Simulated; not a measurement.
Run report: TiBr₂, single-point calculation

The run: single-point calculation of TiBr₂ (Cm, 3 atoms in the cell). Method and program: DFT, PBE, plane waves, PAW, Ueff = 3 eV on Ti d, no spin polarisation.

The structure derives from an entry of the Crystallography Open Database. Figures and captions count atoms from 1; the log counts them from 0 in places.

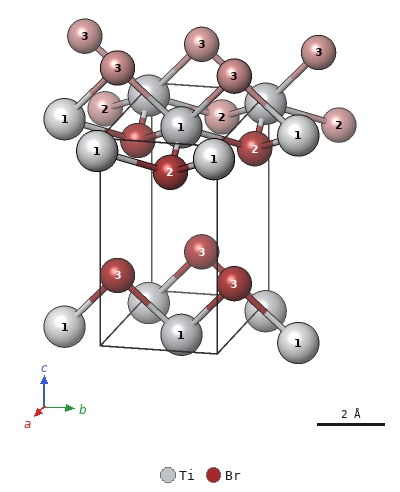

**Figure 1.** The structure (ball-and-stick view of the cell 2 times as large as that of the calculation, set on its symmetry axes, seen slightly off an axis; neighbours outside the cell are drawn fainter; atoms are numbered from 1 in the order of the input).

### Key numbers

```tsv
quantity	value
outcome	converged
space group (tolerance 0.01 Å)	Cm (8)
electrons treated	26
free energy	−8060.7570 eV
Fermi energy	7.786 eV
pressure	41.76 GPa
largest force (length of the vector)	34.371 eV/Å
hardware	1 thread of Arm Neoverse V2, 24 GiB of memory available, shared host
wall time	35 s
peak memory	0.62 GiB
```

### Notes

Settings chosen away from the usual ones: basis.xc_grid = 4, hamiltonian.hubbard = {"sites": [{"species": "Ti", "l": "d", "u_eff": 3.0}], "double_counting": "amf"}.

### Input file
```yaml
crystal:
  lattice:
    - [3.629, 0.0, 0.0]
    - [-1.8145, 3.1428061903, 0.0]
    - [0.0, 0.0, 6.492]
  atoms:
    - { symbol: Ti, position: [-0.12, -0.06, 0.045] }
    - { symbol: Br, position: [0.4533333333, 0.7266666667, 0.205] }
    - { symbol: Br, position: [0.6666666667, 0.3333333333, 0.75] }
kpoints:
  mp_grid: { grid: [10, 10, 5] }
scf:
  occupations: { method: fermi_dirac, width: 0.05 }
hamiltonian:
  xc: pbe
  pseudopotentials: { kind: paw }
  hubbard: { sites: [{ species: Ti, l: d, u_eff: 3.0 }], double_counting: amf }
output:
  forces: true
  stress: true
  eigenvalues: true
  efg: { contact_densities: true }
  populations: true
basis:
  xc_grid: 4
```

Command:
```bash
dft run input.yaml --threads 1 --pin off --max-ram 3072MiB --backend cpu --events-out ev --progress --plain --runs-dir out
```

### Output
```
Ti: projections on atomic orbitals take those of the free atom [Ne] 3s2 3p6 3d2 4s2, of charge +0.00 (hamiltonian.pseudopotentials.projection_atoms); the dataset's partial waves leave at most 4.1e-7 of an orbital's norm unspanned inside its sphere
Br: projections on atomic orbitals take those of the free atom [Ar 3d10] 4s2 4p5, of charge +0.00 (hamiltonian.pseudopotentials.projection_atoms); the dataset's partial waves leave at most 2.8e-6 of an orbital's norm unspanned inside its sphere
Engine: dft, aarch64-unknown-linux-gnu
Pseudopotentials: kind: paw
Pseudopotential: Ti, paw, valence charge 12, recommended cutoff 420 eV (normal), Ti.paw
Pseudopotential: Br, paw, valence charge 7, recommended cutoff 420 eV (normal), Br.paw
Functional definition: PBE
  parameter kappa = 0.804
  parameter beta = 0.06672455060314922
  exchange = pbe_x(kappa = kappa, mu = beta*pi^2/3)
  correlation = pbe_c(beta = beta)
Crystal: 3 atoms, lattice volume = 74.043 Å³
Basis set: ecut = 420 eV, 1449 PW (Γ), exchange–correlation on 100×100×180 points (64 copies of the dense FFT grid, shifted against one another)
Bands: 17, of which v1, the nominal top of the filled ones, is band 13 counted from 1 (12 counted from 0)
Symmetry: 2 space group operations
Space group: Cm (ITA 8), of the structure as read, at distance tolerance 4.2e-5 Å
k-points: 141 of 500 (time reversal used)
Non-local potential: Ti, projectors of the file, l = 0: 3, l = 1: 2, l = 2: 3, l = 3: 1
Non-local potential: Br, projectors of the file, l = 0: 2, l = 1: 2, l = 2: 2
PAW form: soft (Blöchl's): semilocal exchange-correlation on the pseudo side does not see the compensation charge
PAW one-centre angular grid: Ti, 590 points (default); XC on 64 Gauss nodes
PAW one-centre angular grid: Br, 110 points (default); XC on 64 Gauss nodes
Initial density: superposition of atomic densities (chi_scale 0.1, normalization cell, long waves of neutral atoms under a Hubbard term (reshape's long-wave potential 0.14 eV rms, cloud 2.80 Å wide))
Initial wavefunctions: pseudopotential atomic-orbital guess
Functional: x = pbe(κ = 0.804, μ = 0.2195149727645171), c = pbe(β = 0.06672455060314922)
SCF iter   1: F=—  HF=-8071.130662 eV  |F-HF|=—  |Δ(HF+E_count)|=         —  Δρ=2.88e-1  dr2=1.33e2  ethr=3.10e-3  ⟨swp⟩=6.8  Hψ=13929  notcnv=0
preconditioner: auto → LDOS  [metal: Δε(μ)=0.007 eV  Ē_g=6.859 eV  σ=0.050 eV  W_gap=0.03  n_scr=22 (ndim 8)  ℏωp=18.3 eV  f_vac=0.039  D(μ)=3.65/eV (n_scr^D=36)  β→1.0]
SCF iter   2: F=—  HF=-8058.485807 eV  |F-HF|=—  |Δ(HF+E_count)|=    1.26e1  Δρ=1.38e-1  dr2=4.86e0  ethr=3.10e-3  ⟨swp⟩=5.0  Hψ=9027  notcnv=0
SCF iter   3: F=—  HF=-8060.450988 eV  |F-HF|=—  |Δ(HF+E_count)|=    1.97e0  Δρ=4.77e-2  dr2=8.33e-1  ethr=3.10e-3  ⟨swp⟩=3.5  Hψ=6696  notcnv=0
SCF iter   4: F=—  HF=-8060.713901 eV  |F-HF|=—  |Δ(HF+E_count)|=   2.63e-1  Δρ=2.07e-2  dr2=1.67e-1  ethr=3.10e-3  ⟨swp⟩=3.0  Hψ=5186  notcnv=0
SCF iter   5: F=—  HF=-8060.733938 eV  |F-HF|=—  |Δ(HF+E_count)|=   2.00e-2  Δρ=1.21e-2  dr2=8.57e-2  ethr=6.44e-4  ⟨swp⟩=3.0  Hψ=5176  notcnv=0
SCF iter   6: F=—  HF=-8060.763347 eV  |F-HF|=—  |Δ(HF+E_count)|=   2.94e-2  Δρ=1.07e-2  dr2=6.51e-2  ethr=3.30e-4  ⟨swp⟩=2.9  Hψ=3871  notcnv=0
SCF iter   7: F=—  HF=-8060.755704 eV  |F-HF|=—  |Δ(HF+E_count)|=   7.64e-3  Δρ=7.54e-3  dr2=2.28e-2  ethr=2.50e-4  ⟨swp⟩=3.0  Hψ=5058  notcnv=0
SCF iter   8: F=—  HF=-8060.753505 eV  |F-HF|=—  |Δ(HF+E_count)|=   2.20e-3  Δρ=2.53e-3  dr2=2.41e-3  ethr=8.78e-5  ⟨swp⟩=2.5  Hψ=4120  notcnv=0
SCF iter   9: F=—  HF=-8060.756507 eV  |F-HF|=—  |Δ(HF+E_count)|=   3.00e-3  Δρ=8.89e-4  dr2=7.00e-4  ethr=9.29e-6  ⟨swp⟩=2.3  Hψ=3592  notcnv=0
SCF iter  10: F=—  HF=-8060.756933 eV  |F-HF|=—  |Δ(HF+E_count)|=   4.26e-4  Δρ=4.04e-4  dr2=9.43e-5  ethr=2.69e-6  ⟨swp⟩=2.0  Hψ=4096  notcnv=0
SCF iter  11: F=—  HF=-8060.756945 eV  |F-HF|=—  |Δ(HF+E_count)|=   1.26e-5  Δρ=1.47e-4  dr2=6.68e-6  ethr=3.63e-7  ⟨swp⟩=2.0  Hψ=4068  notcnv=0
SCF iter  12: F=—  HF=-8060.756951 eV  |F-HF|=—  |Δ(HF+E_count)|=   6.09e-6  Δρ=9.20e-5  dr2=2.76e-6  ethr=2.57e-8  ⟨swp⟩=2.4  Hψ=3925  notcnv=0
SCF iter  13: F=—  HF=-8060.756952 eV  |F-HF|=—  |Δ(HF+E_count)|=   1.01e-6  Δρ=4.56e-5  dr2=8.10e-7  ethr=1.06e-8  ⟨swp⟩=2.4  Hψ=4150  notcnv=0
SCF iter  14: F=—  HF=-8060.756953 eV  |F-HF|=—  |Δ(HF+E_count)|=   3.34e-7  Δρ=2.37e-5  dr2=1.99e-7  ethr=3.12e-9  ⟨swp⟩=2.8  Hψ=4073  notcnv=0
SCF iter  15: F=-8060.756953 eV  HF=-8060.756953 eV  |F-HF|=9.38e-10  |Δ(HF+E_count)|=   7.40e-8  Δρ=1.30e-5  dr2=5.55e-8  ethr=3.85e-10  ⟨swp⟩=6.0  Hψ=12795  notcnv=0
SCF 1 converged in 15 iterations: F = -8060.756953 eV  dr2 = 5.55e-8
  greatest PAW one-centre occupation: 1.004 electrons in one spin orbital (limit 2), on the Ti atom at site 0 (counted from 0), in its partial waves of l = 1
```

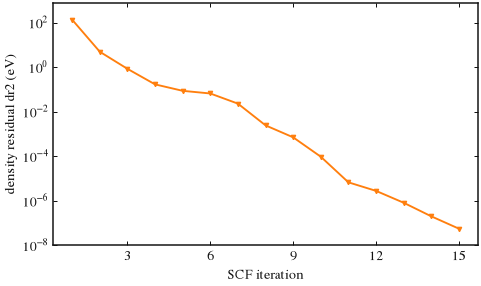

**Figure 2.** Convergence of the self-consistent field: density residual dr2 against the SCF iteration. The residual falls at every step.

```
SCF converged after 15 iterations
Free energy (F): -8060.756953 eV
Harris-Foulkes:  -8060.756953 eV  (|F-HF|=9.38e-10)
Internal energy: -8060.740931 eV  (E = F + TS)
E sigma→0 (E₀):  -8060.748942 eV
Entropy (-TS):   -0.016022 eV (-5.341 meV/atom)
Fermi energy:    7.785723 eV
--- Per-component energies (eV) ---
  E_band       = -245.517698
  E_kinetic    = 562.177910
  E_local      = -2195.124073  (includes V_loc(G=0)·N_el)
  E_nonlocal   = 159.675835
  E_hartree    = 883.173417
  E_xc         = -630.947578
  E_vxc        = -334.736804  (∫ρ·V_xc dr)
  E_hubbard    = -0.526362  (on-site DFT+U / exact-exchange correction)
  E_vhub       = -1.052658  (the Hubbard potential's part of the band-sum identity)
  E_paw        = -5547.109786  (= ΣΔE_a)
  E_vpaw       = -202.805520  (= ΣTr[D̂ρ^β])
  E_aug_tail   = 0.000132  (compensation charges beyond the density's cutoff)
  E_ewald      = -1292.060427
  E_smearing   = -0.016022  (= −TS)
  E_closure    = -0.000000  (closes the sum)
  Σ components = -8060.756953   (vs F -8060.756953, Δ=0.00e0)
DFT+U double counting: amf (around mean field; hamiltonian.hubbard.double_counting)
--- Forces (eV/Å), atoms counted from 1 ---
  atom   1  Ti    23.27790395    13.43950411   -21.42193606
  atom   2  Br   -23.19623609   -13.39235315    20.96227060
  atom   3  Br    -0.08161781    -0.04712207     0.45965186
  max |Σ_I F_I| component: 5.00e-5 eV/Å
--- Stress (GPa, compression-positive) ---
       60.853840      36.020913     -51.733538
       36.020913      19.260472     -29.868372
      -51.733510     -29.868356      45.157088
  P = ⅓ Tr σ = 41.7571 GPa (417.571 kbar)
--- PAW observables at the nuclei: V_zz in 10²¹ V/m², potentials from the cell's mean, atoms counted from 1 ---
  atom   1  Ti V_zz =    -4.713662   η = 0.1474   by run symmetry: allowed
            electrostatic potential = -2527.417684 V   contact ρ = 56781.707796 e/Å³
  atom   2  Br V_zz =   -25.075584   η = 0.1021   by run symmetry: allowed
            electrostatic potential = -4907.229677 V   contact ρ = 293253.328109 e/Å³
  atom   3  Br V_zz =   +16.433319   η = 0.9616   by run symmetry: allowed
            electrostatic potential = -4908.623189 V   contact ρ = 293243.056390 e/Å³
--- Band table (eV; the first three rows and the last of 141) ---
  k-point 0: bands = ["-49.3968", "-27.3093", "-25.2691", "-25.2362", "-10.2182", "-8.2078", "0.2019", "1.5098", "2.1703", "3.4639", "5.2391", "5.6299", "7.4223", "8.6931", "9.0602", "9.4577", "10.2524"]
  k-point 1: bands = ["-49.3968", "-27.3093", "-25.2690", "-25.2362", "-10.2108", "-8.2234", "0.2891", "1.5106", "2.1659", "3.3362", "5.2338", "5.6109", "7.3866", "8.7088", "9.0565", "9.5020", "10.2727"]
  k-point 2: bands = ["-49.3968", "-27.3093", "-25.2690", "-25.2362", "-10.1986", "-8.2486", "0.4458", "1.5119", "2.1550", "3.1181", "5.2252", "5.5859", "7.3396", "8.7190", "9.0503", "9.5745", "10.3062"]
  k-point 140: bands = ["-49.3888", "-27.3795", "-25.2965", "-25.2747", "-9.6523", "-7.7402", "0.1119", "1.6870", "2.3430", "2.6896", "3.3717", "4.5733", "6.3593", "8.2547", "8.7814", "8.9154", "10.4731"]
Occupation matrices written to [file]
--- Löwdin populations: 3 sites ---
  site symbol       q [e]
     0     Ti     11.9163
     1     Br      6.5211
     2     Br      7.3203
  spilling = 0.009321 (of n_electrons = 26.000000)
```

### File populations.tsv
```
# site	symbol	l	j	q
# orbitals = lowdin
# n_electrons = 26.000000
# spilling = 0.009321
# projection_atom_Ti: [Ne] 3s2 3p6 3d2 4s2
# projection_atom_Br: [Ar 3d10] 4s2 4p5
0	Ti	0_3S	-	1.927637
0	Ti	0_4S	-	0.560449
0	Ti	1_3P	-	5.968387
0	Ti	2_3D	-	3.459877
1	Br	0_4S	-	1.699718
1	Br	1_4P	-	4.821344
2	Br	0_4S	-	1.906618
2	Br	1_4P	-	5.413636
```

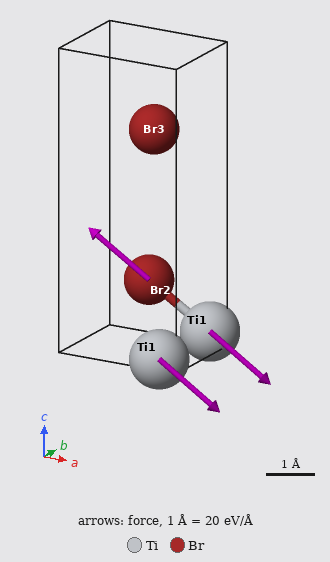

**Figure 3.** Forces on the atoms as pink arrows (ball-and-stick view of the cell of the calculation, seen slightly off an axis; atoms are numbered from 1 in the order of the input); the smallest are left out. The largest act on Ti1 (34.37 eV/Å); Br2 (34.01 eV/Å). The geometry is not a stationary point of this energy.
